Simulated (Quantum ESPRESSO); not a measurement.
# KFeF3 (Pm-3m): the K K absorption edge, part 3 of 3

What does one-electron theory with a core hole give for the K K edge of KFeF3 (Pm-3m)?

Quantum ESPRESSO 7.5; X-ray absorption near-edge structure, plane-wave PAW PBE+U, one-electron final states by a Lanczos continued fraction.

So far. Step 8 (Spectrum with XCH, K atom 2): Main maxima below 30 eV (height): 4.4 eV (1.93), 7.8 eV (2.57), 9.1 eV (2.14), 17.1 eV (1.06), 20.4 eV (1.04) and 22.0 eV (1.07).  Step 8 (Spectrum with XCH, K atom 2): The total-energy difference is 3624.70 eV. One term is added: -19.86 eV, since the hole is spin-paired here and a spin-polarised one costs that much less in the free atom (computed apart). The photon energy is then 3604.84 eV. The tabulated edge of the element is 3608.4 eV.

## (9) Another broadening

The final state's lifetime shortens with energy, so measured features broaden above the edge; the saved Lanczos coefficients are redrawn with a width that grows.

Input file xspectra_plot.in:

```
&input_xspectra
   calculation='xanes_dipole', edge='K'
   prefix='x', outdir='tmp', xiabs=2, xe0=9.0408
   xonly_plot=.true., x_save_file='xanes.sav'
   xniter=3000, xcheck_conv=20, xerror=0.005
   xcoordcrys=.false., xepsilon(1)=1, xepsilon(2)=0, xepsilon(3)=0
/
&plot
   xnepoint=413, xemin=-10, xemax=45, terminator=.true., cut_occ_states=.true.
   gamma_mode='variable', gamma_energy(1)=4, gamma_energy(2)=25, gamma_value(1)=0.37, gamma_value(2)=2.5
/
&pseudos
   filecore='../K.wfc'
/
&cut_occ
   cut_desmooth=0.1, cut_stepl=0.05, cut_stepu=0.05, cut_ierror=1e-5
/
7 7 7 0 0 0
```

Run with:

```
$ OMP_NUM_THREADS=1 xspectra.x -in xspectra_plot.in > xspectra_plot.out
```

Log:

```text
     [... banner and references ...]
Reading input_file
     -------------------------------------------------------------------------

     calculation: xanes_dipole

     xonly_plot: TRUE
        => only the spectrum plot

     main plot parameters:
        cut_occ_states: TRUE
        gamma_mode:  variable
        -> first, constant up to point ( 4.00, 0.37) [eV]
        -> then, linear up to point (25.00, 2.50) [eV]
        -> finally, constant up to xemax
        xemin [eV]: -10.00
        xemax [eV]:  45.00
        xnepoint:  413
[...]
xemin [eV]: -10.00
        xemax [eV]:  45.00
        xnepoint:  413
        energy-dependent broadening parameter:
         -> first, constant up to point ( 4.00, 0.37) [eV]
         -> then, linear up to point (25.00, 2.50) [eV]
         -> finally, constant up to xemax
        Core level energy [eV]:  -3608.
         (from electron binding energy of neutral atoms in X-ray data booklet)

     Cross-section successfully written in xanes.dat

     -------------------------------------------------------------------------
                                END JOB XSpectra
     -------------------------------------------------------------------------
[key lines of the parts left out:]
Fermi level [eV]:   9.3907
```

Wall time 8.6 s (1 MPI rank of Intel Xeon Platinum 8488C (Sapphire Rapids), shared host); peak memory 0.08 GiB.

With a Lorentzian half width 0.37 eV up to 4 eV, rising linearly to 2.5 eV at 25 eV, the maxima are 4.3 eV (1.92), 7.8 eV (2.13) and 21.4 eV (0.86).

## (10) Spectrum with XCH, other settings, K atom 2

This attempt departs from the first core-hole run: cut_occ_states from yes to no.

Input file xspectra.in:

```
&input_xspectra
   calculation='xanes_dipole', edge='K'
   prefix='x', outdir='tmp', xiabs=2, xe0=9.0408
   xonly_plot=.false., x_save_file='xanes.sav'
   xniter=3000, xcheck_conv=20, xerror=0.005
   xcoordcrys=.false., xepsilon(1)=1, xepsilon(2)=0, xepsilon(3)=0
/
&plot
   xnepoint=413, xemin=-10, xemax=45, terminator=.true., cut_occ_states=.false.
   xgamma=0.4
/
&pseudos
   filecore='../K.wfc'
/
&cut_occ
   cut_desmooth=0.1, cut_stepl=0.05, cut_stepu=0.05, cut_ierror=1e-5
/
6 6 6 0 0 0
```

Run with:

```
$ OMP_NUM_THREADS=1 mpirun --oversubscribe --bind-to none -np 4 xspectra.x -nk 4 -in xspectra.in > xspectra.out
```

Log:

```text
     [... banner and references ...]
Reading input_file

     calculation: xanes_dipole

     xepsilon  [cartesian coordinates]:   1.000000   0.000000   0.000000

     xonly_plot: FALSE
        => complete calculation: Lanczos + spectrum plot

     filecore (core-wavefunction file): ../K.wfc

     main plot parameters:
        cut_occ_states: FALSE
        gamma_mode:  constant
        -> using xgamma [eV]:  0.40
        xemin [eV]: -10.00
        xemax [eV]:  45.00
        xnepoint:  413
        xe0 [eV]:   9.040800 (energy zero read in input file)

[...]
xemin [eV]: -10.00
        xemax [eV]:  45.00
        xnepoint:  413
        constant broadening parameter [eV]:    0.400
        Core level energy [eV]:  -3608.
         (from electron binding energy of neutral atoms in X-ray data booklet)

     Cross-section successfully written in xanes.dat

     ... End STEP 2 ...

                                END JOB XSpectra

Note: The following floating-point exceptions are signalling: IEEE_DENORMAL
Note: The following floating-point exceptions are signalling: IEEE_DENORMAL
Note: The following floating-point exceptions are signalling: IEEE_DENORMAL
Note: The following floating-point exceptions are signalling: IEEE_DENORMAL
```

Run time: 3.6 min. Hardware: 4 MPI ranks; peak memory 0.19 GiB; 14 min of CPU time.

The run finished. A setting was moved off its sound value on purpose, so it serves as a test and not as the result.

The fault put into the input: transitions to filled states aren't cut.

This run also has another mesh (6×6×6 against 7×7×7), so the 2 % r.m.s. difference can't be laid on the changed setting alone. The highest intensity below 24 eV stays at 7.8 eV.

```csv
E (eV),first run,this run
-2.0,0.04,0.07
-0.5,0.08,0.11
1.0,0.31,0.33
2.5,0.63,0.66
4.0,1.71,1.69
5.5,0.86,0.86
7.0,1.96,1.95
8.5,2.06,2.05
10.0,1.41,1.38
11.5,0.77,0.78
13.0,0.36,0.37
14.5,0.43,0.44
16.0,0.65,0.66
17.5,1.02,1.00
19.0,0.72,0.68
20.5,1.03,1.06
22.0,1.07,1.03
23.5,0.71,0.69
25.0,0.54,0.53
26.5,0.66,0.68
28.0,0.84,0.84
29.5,1.61,1.58
31.0,2.18,2.32
```

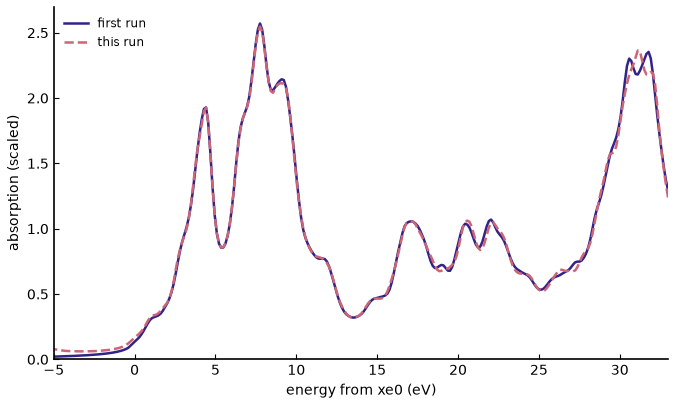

This run beside the first core-hole run.

## (11) Cell without a hole, the energy reference

The cell changes for the next run, so it gets a reference energy of its own.

Input file scf.in:

```
&control
   calculation='scf', prefix='x', pseudo_dir='../pp', outdir='tmp', tprnfor=.true.
/
&system
   ibrav=0, nat=5, ntyp=3, nbnd=25
   ecutwfc=49, ecutrho=350
   occupations='smearing', smearing='mv', degauss=0.015
   nspin=2
   starting_magnetization(1)=0.50
/
&electrons
   conv_thr=5.0e-08, electron_maxstep=120
   mixing_beta=0.3, mixing_mode='local-TF'
/
ATOMIC_SPECIES
Fe 1.0 Fe.pbe-n-kjpaw.UPF
K 1.0 K.pbe-spn-kjpaw.UPF
F 1.0 F.pbe-n-kjpaw.UPF
CELL_PARAMETERS angstrom
  4.11980000 0.00000000 0.00000000
  0.00000000 4.11980000 0.00000000
  0.00000000 0.00000000 4.11980000
ATOMIC_POSITIONS crystal
Fe   0.00000000 0.00000000 0.00000000
K    0.50000000 0.50000000 0.50000000
F    0.00000000 0.00000000 0.50000000
F    0.00000000 0.50000000 0.00000000
F    0.50000000 0.00000000 0.00000000
K_POINTS automatic
6 6 6 0 0 0
HUBBARD (ortho-atomic)
U Fe-3d 5.3
```

Run with:

```
$ OMP_NUM_THREADS=1 mpirun --oversubscribe --bind-to none -np 4 pw.x -nk 4 -in scf.in > scf.out
```

Log:

```text
     [... banner and references ...]
[banner, memory and clock lines left out]
using ibrav=0 with symmetry is DISCOURAGED, use correct ibrav instead

     G-vector sticks info

     bravais-lattice index     =            0
     lattice parameter (alat)  =       7.7853  a.u.
     unit-cell volume          =     471.8729 (a.u.)^3
     number of atoms/cell      =            5
     number of atomic types    =            3
[...]
Total force =     0.000000     Total SCF correction =     0.000000

     XML data file, charge density, pseudopotentials, collected wavefunctions

Note: The following floating-point exceptions are signalling: IEEE_DENORMAL
Note: The following floating-point exceptions are signalling: IEEE_DENORMAL
Note: The following floating-point exceptions are signalling: IEEE_DENORMAL
Note: The following floating-point exceptions are signalling: IEEE_DENORMAL
[key lines of the parts left out:]
!    total energy              =    -433.06828291 Ry
total magnetization       =     4.00 Bohr mag/cell
the Fermi energy is     7.6896 ev
convergence has been achieved in  11 iterations
```

The job ended after 20 s (4 MPI ranks; peak memory 0.16 GiB; 77 s of CPU time).

## (12) Cell with XCH, K atom 2

A smaller cell brings the holes closer; here they are 4.1 Å apart.

Changed against the first core-hole run: supercell atoms from 10 to 5.

Edit scf.in of step 11 so:

```diff
@@ -4,3 +4,3 @@
 &system
-   ibrav=0, nat=5, ntyp=3, nbnd=25
+   ibrav=0, nat=5, ntyp=3, nbnd=26
    ecutwfc=49, ecutrho=350
@@ -16,3 +16,3 @@
 Fe 1.0 Fe.pbe-n-kjpaw.UPF
-K 1.0 K.pbe-spn-kjpaw.UPF
+K0 1.0 K.pbe-spn-kjpaw-1sch.UPF
 F 1.0 F.pbe-n-kjpaw.UPF
@@ -24,3 +24,3 @@
 Fe   0.00000000 0.00000000 0.00000000
-K    0.50000000 0.50000000 0.50000000
+K0   0.50000000 0.50000000 0.50000000
 F    0.00000000 0.00000000 0.50000000
```

Log:

```text
     [... banner and references ...]
[banner, memory and clock lines left out]
using ibrav=0 with symmetry is DISCOURAGED, use correct ibrav instead

     G-vector sticks info

     bravais-lattice index     =            0
     lattice parameter (alat)  =       7.7853  a.u.
     unit-cell volume          =     471.8729 (a.u.)^3
     number of atoms/cell      =            5
     number of atomic types    =            3
[...]
Total force =     0.000000     Total SCF correction =     0.000000

     XML data file, charge density, pseudopotentials, collected wavefunctions

Note: The following floating-point exceptions are signalling: IEEE_DENORMAL
Note: The following floating-point exceptions are signalling: IEEE_DENORMAL
Note: The following floating-point exceptions are signalling: IEEE_DENORMAL
Note: The following floating-point exceptions are signalling: IEEE_DENORMAL
[key lines of the parts left out:]
!    total energy              =    -437.26361203 Ry
total magnetization       =     3.35 Bohr mag/cell
the Fermi energy is     9.7322 ev
convergence has been achieved in  15 iterations
```

It took 27 s on 4 MPI ranks; peak memory 0.17 GiB; 1.7 min of CPU time.

## (13) Spectrum with XCH, K atom 2

Changed against the first core-hole run: supercell atoms from 10 to 5.

Input file xspectra.in:

```
&input_xspectra
   calculation='xanes_dipole', edge='K'
   prefix='x', outdir='tmp', xiabs=2, xe0=9.7322
   xonly_plot=.false., x_save_file='xanes.sav'
   xniter=3000, xcheck_conv=20, xerror=0.005
   xcoordcrys=.false., xepsilon(1)=1, xepsilon(2)=0, xepsilon(3)=0
/
&plot
   xnepoint=413, xemin=-10, xemax=45, terminator=.true., cut_occ_states=.true.
   xgamma=0.4
/
&pseudos
   filecore='../K.wfc'
/
&cut_occ
   cut_desmooth=0.1, cut_stepl=0.05, cut_stepu=0.05, cut_ierror=1e-5
/
7 7 7 0 0 0
```

Run with:

```
$ OMP_NUM_THREADS=1 mpirun --oversubscribe --bind-to none -np 4 xspectra.x -nk 4 -in xspectra.in > xspectra.out
```

Log:

```text
     [... banner and references ...]
Reading input_file

     calculation: xanes_dipole

     xepsilon  [cartesian coordinates]:   1.000000   0.000000   0.000000

     xonly_plot: FALSE
        => complete calculation: Lanczos + spectrum plot

     filecore (core-wavefunction file): ../K.wfc

     main plot parameters:
        cut_occ_states: TRUE
        gamma_mode:  constant
        -> using xgamma [eV]:  0.40
        xemin [eV]: -10.00
        xemax [eV]:  45.00
        xnepoint:  413
        xe0 [eV]:   9.732200 (energy zero read in input file)

[...]
xe0 [eV]:    9.7322
        the occupied states are elimintate from the spectrum
        xemin [eV]: -10.00
        xemax [eV]:  45.00
        xnepoint:  413
        constant broadening parameter [eV]:    0.400
        Core level energy [eV]:  -3608.
         (from electron binding energy of neutral atoms in X-ray data booklet)

     Cross-section successfully written in xanes.dat

     ... End STEP 2 ...

                                END JOB XSpectra

Note: The following floating-point exceptions are signalling: IEEE_DENORMAL
Note: The following floating-point exceptions are signalling: IEEE_DENORMAL
Note: The following floating-point exceptions are signalling: IEEE_DENORMAL
```

It took 76 s on 4 MPI ranks; peak memory 0.12 GiB; 5.1 min of CPU time.

These settings depart from the first run's and aren't meant as converged.

The scaled spectrum changes by 38 % r.m.s. The highest intensity below 24 eV goes from 7.8 eV (2.57) to 7.6 eV (3.22).

```csv
E (eV),first run,this run
-2.0,0.04,0.04
-0.5,0.08,0.10
1.0,0.31,0.46
2.5,0.63,0.50
4.0,1.71,1.02
5.5,0.86,1.75
7.0,1.96,2.37
8.5,2.06,1.98
10.0,1.41,0.67
11.5,0.77,0.52
13.0,0.36,0.47
14.5,0.43,0.70
16.0,0.65,1.17
17.5,1.02,0.73
19.0,0.72,0.75
20.5,1.03,0.83
22.0,1.07,0.52
23.5,0.71,0.50
25.0,0.54,0.74
26.5,0.66,0.77
28.0,0.84,1.20
29.5,1.61,1.95
31.0,2.18,1.60
```

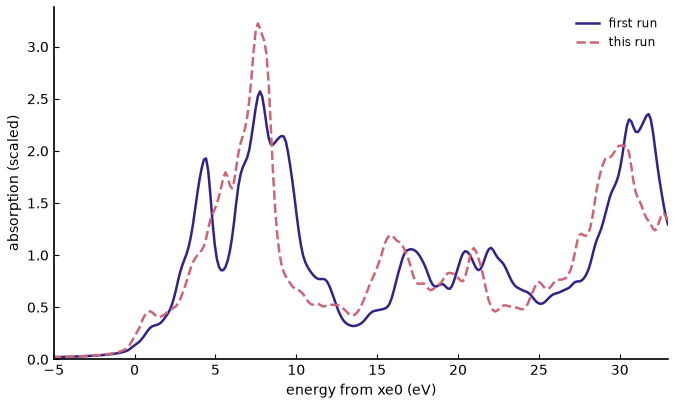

This run beside the first core-hole run.

## (14) What the core hole does

Both curves are counted from their own zero, so only the shift of weight within the empty states shows.

```csv
E (eV),no hole,XCH
-2.0,0.02,0.04
-1.0,0.03,0.06
0.0,0.04,0.13
1.0,0.06,0.31
2.0,0.14,0.43
3.0,0.27,0.92
4.0,0.45,1.71
5.0,0.74,1.05
6.0,0.80,1.14
7.0,0.63,1.96
8.0,0.73,2.42
9.0,1.60,2.13
10.0,1.93,1.41
11.0,2.89,0.82
12.0,2.65,0.72
13.0,1.58,0.36
14.0,0.91,0.34
15.0,0.46,0.47
16.0,0.45,0.65
17.0,0.65,1.05
18.0,1.15,0.88
19.0,1.32,0.72
20.0,0.91,0.88
21.0,0.69,0.91
22.0,0.74,1.07
23.0,0.82,0.86
24.0,1.22,0.66
25.0,0.97,0.54
26.0,0.81,0.63
27.0,0.52,0.71
28.0,0.56,0.84
29.0,0.51,1.33
30.0,0.75,1.82
31.0,0.94,2.18
32.0,1.67,2.23
```

With each curve scaled to its own mean, the area from −2 to 6 eV with the hole is 5.2 against 2.2, and the centre of weight from −1 to 20 eV moves by -2.3 eV: the hole pulls the absorber's empty states down.

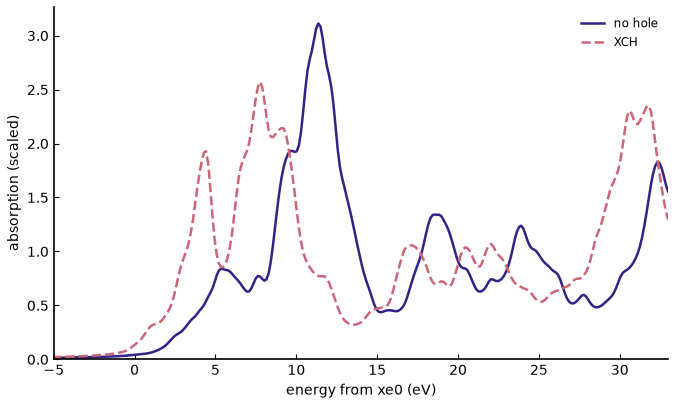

The K K edge with and without the core hole, each from its own zero; the highest intensity below 24 eV lies at 7.8 eV with the hole.

## (15) Results

```
absorber and edge                               : K K, atom 2 of the ground-state input (counted from 1)
surroundings                                    : 12 F at 2.91 Å (cuboctahedral, site symmetry m-3m)
highest intensity below 24 eV                   : 7.8 eV above the zero, height 2.57
photon energy of the zero, with the added terms : 3604.8 eV (raw 3624.7 eV; uncertain by a few eV)
```

**Reading.** The K K edge of atom 2, with 12 F at 2.91 Å (cuboctahedral, site symmetry m-3m), has its highest intensity of the first 24 eV at 7.8 eV above the zero, near 3613 eV in photon energy (uncertain by a few eV), 2.6 times the mean level of the first 20 eV (Lorentzian half width 0.4 eV). With each curve scaled to its own mean, the area from −2 to 6 eV with the hole is 5.2 against 2.2, and the centre of weight from −1 to 20 eV moves by -2.3 eV: the hole pulls the absorber's empty states down. A cell with holes 4.1 Å apart changes the curve by 38 % r.m.s. (28 % after the best shift). 2 further runs of this session are left out of this account as redundant. The unit cell's mesh shows no gap over 0.35 eV. That is right for a metallic compound; for a small-gap or correlated insulator it would be the fault of the functional or of the assumed magnetic order, and the hole would be screened too well. The spins start ferromagnetically in a simple order, which needn't be the measured one; gap and edge can depend on it. The holes are only 5.8 Å apart, so the shape is probably not converged with cell size; no larger cell was run here. The structure is a published determination, not relaxed.

[Banner, clock and machine lines of the logs are left out without a mark of their own.]

[Logs are printed without paths, hosts, clocks, repeated set-up lines and the standing remarks that a program may print on its own settings, such as how far it seeks lower states.]

[Hosts, paths, dates, database ids (printed as entryN), source tags and the programs' standing remarks are cut or masked in the printed files.]

[Lists of maxima count a maximum above −3 eV only where it reaches 4 % of the highest in the window and stands out from its surroundings by 2 % of it (1.5 % where it reaches 55 %); shoulders and weaker maxima are passed over, and of the rest the first, up to two pre-edge ones and the few strongest are named.]
